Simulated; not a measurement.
**AlGeBN: what a guessed cell relaxes into**

Where does this trial cell of AlGeBN go when cell and atoms are let free?

Program: an electronic-structure code. Level of theory: DFT PBE, scalar-relativistic, plane waves, PAW. These are calculated values, not measurements.

### 1 The structure to begin with

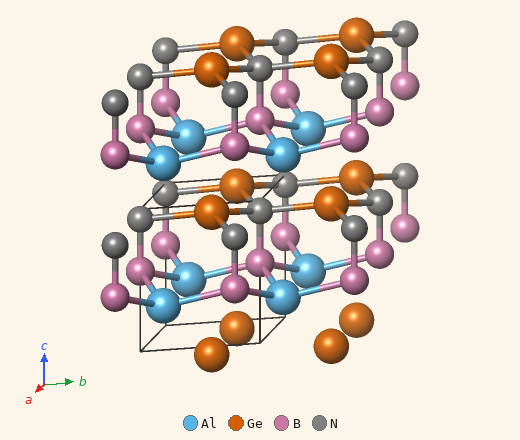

The starting structure, seen slightly off an axis (aluminium blue, germanium orange, boron pink, nitrogen grey). 2×2×2 cells are drawn. Atoms on the faces are drawn again on the opposite ones.

Coordinates:

```cif
data_structure
_symmetry_space_group_name_H-M 'P3m1'
_symmetry_Int_Tables_number 156
_cell_length_a 3.7889
_cell_length_b 3.7889
_cell_length_c 4.3782
_cell_angle_alpha 90.000
_cell_angle_beta 90.000
_cell_angle_gamma 120.000
_cell_volume 54.43
loop_
_atom_site_label
_atom_site_type_symbol
_atom_site_symmetry_multiplicity
_atom_site_Wyckoff_symbol
_atom_site_fract_x
_atom_site_fract_y
_atom_site_fract_z
_atom_site_occupancy
Al1 Al 1 a 0.00000 0.00000 0.42438 1
Ge1 Ge 1 c 0.66667 0.33333 0.00001 1
B1 B 1 b 0.33333 0.66667 0.56511 1
N1 N 1 b 0.33333 0.66667 0.92930 1
```

A structure generator made this guess: species swapped into a database cell of CaGaGeH (P3m1, No. 156), with Ge on the Ca sites, B on the Ga sites, Al on the Ge sites and N on the H sites. Lengths come from tabulated atomic sizes and are only a guess.

### 2 A first look at the guess

File input.yaml:

```yaml
crystal:
  lattice:
    - [3.78886797, 0.0, 0.0]
    - [-1.89443399, 3.28125591, 0.0]
    - [0.0, 0.0, 4.37815935]
  atoms:
    - { symbol: Al, position: [0.66666667, 0.33333333, 0.42438] }
    - { symbol: Ge, position: [0.33333333, 0.66666667, 1.2e-05] }
    - { symbol: B, position: [0.0, 0.0, 0.56510597] }
    - { symbol: "N", position: [0.0, 0.0, 0.92930102] }
basis:
  ecutwfc: 420
kpoints:
  mp_grid: { grid: [6, 6, 4] }
hamiltonian:
  xc: pbe
scf:
  occupations: { method: gaussian, width: 0.1 }
  lower_state_search: "off"
output:
  forces: true
  stress: true
  eigenvalues: true
```

The run is started by

```bash
$ dft run input.yaml --threads 1 --pin off --max-ram 2048MiB --backend cpu --events-out ev --progress --plain --runs-dir out
```

What it wrote, shortened:

```text
[...]
SCF converged after 7 iterations
Free energy (F): -5369.089534 eV
[...]
E sigma→0 (E₀):  -5369.082709 eV
Entropy (-TS):   -0.013649 eV (-3.412 meV/atom)
Fermi energy:    8.249126 eV
[...]
--- Forces (eV/Å), atoms counted from 1 ---
  atom   1  Al    -0.00000000     0.00000000     0.00610030
  atom   2  Ge     0.00000000     0.00000000     0.23521172
  atom   3  B      0.00000000    -0.00000000     2.70323373
  atom   4  N      0.00000000    -0.00000000    -2.94448932
[...]
--- Stress (GPa, compression-positive) ---
       -3.485431      -0.000000       0.000000
       -0.000000      -3.485431      -0.000000
        0.000000      -0.000000       1.678892
  P = ⅓ Tr σ = -1.7640 GPa (-17.640 kbar)
--- Band table (eV; the first three rows and the last of 24) ---
  k-point 0: bands = ["-16.5234", "-16.5142", "-16.5142", "-16.4997", "-16.4997", "-7.9509", "0.1221", "1.4635", "4.2916", "4.2916", "5.1881", "9.3003", "9.4509", "9.4509", "10.9455", "10.9455", "12.4413"]
[...]
```

Run time: 2.5 s. Hardware: 1 thread of Arm Neoverse V2, shared host; peak memory 0.32 GiB.

Read-out: pressure -1.8 GPa, largest force 2.94 eV/Å, gap on this mesh none (metal). A cheap, loose relaxation comes first.

(Continued in part 2 of 3.)
